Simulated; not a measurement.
# Infrared spectrum of SnBr₂ from first principles

SnBr₂, trigonal, space group P3̄m1 (No. 164), with a = 4.285 Å and c = 6.531 Å. Zone-centre modes computed with PBEsol by density-functional perturbation theory on 3 × 3 × 2 wavevectors, at the computed lattice constants. Each line is drawn with a width of 12 cm⁻¹, chosen for the plot; the lines are those of transverse modes, and the longitudinal ones of polar modes lie higher.

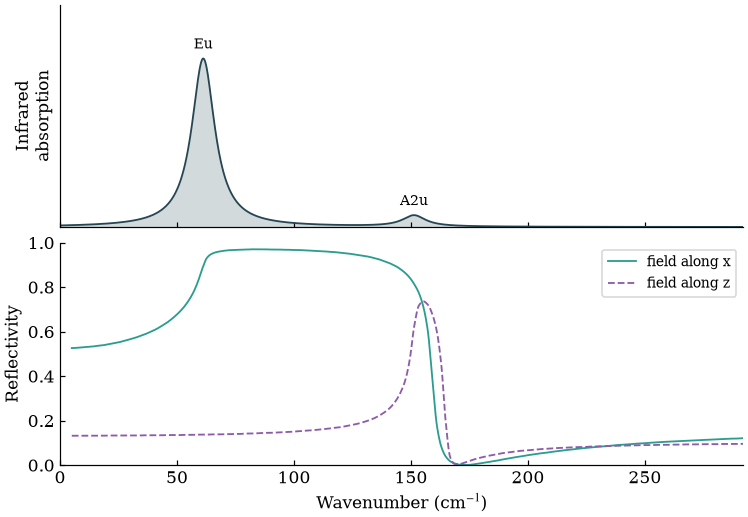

The primitive cell has three atoms, so there are 6 optical modes at the zone centre; they fall on four frequencies. In the infrared spectrum the Eu mode at 61.2 cm⁻¹ stands out. With the field along x more than 80 % of the light is reflected from about 60 to 150 cm⁻¹: the reststrahlen band. The reflectivity treats each mode as an oscillator whose damping is assumed to be 2 % of its frequency. Away from the zone centre this structure has imaginary frequencies with PBEsol, so it isn't stable at this level.

| frequency (cm⁻¹) | modes | symmetry | infrared (strongest = 100) |
| --- | --- | --- | --- |
| 61.2 | 2 | Eu | 100 |
| 96.1 | 2 | Eg | 0 |
| 116.5 | 1 | A1g | 0 |
| 151.3 | 1 | A2u | 6.6 |

Whether SnBr₂ takes this structure at room conditions isn't tested here. Its layers are held together partly by dispersion forces, which PBEsol leaves out, so spacings and soft modes between them are uncertain.

Measured cost: 2.4 min on 2 threads of Intel Xeon Platinum 8488C (Sapphire Rapids), shared host (DFPT phonons, PBEsol, SnBr2, 3 atoms, k-mesh 6×6×4, cutoff 420 eV, q-mesh 3×3×2).
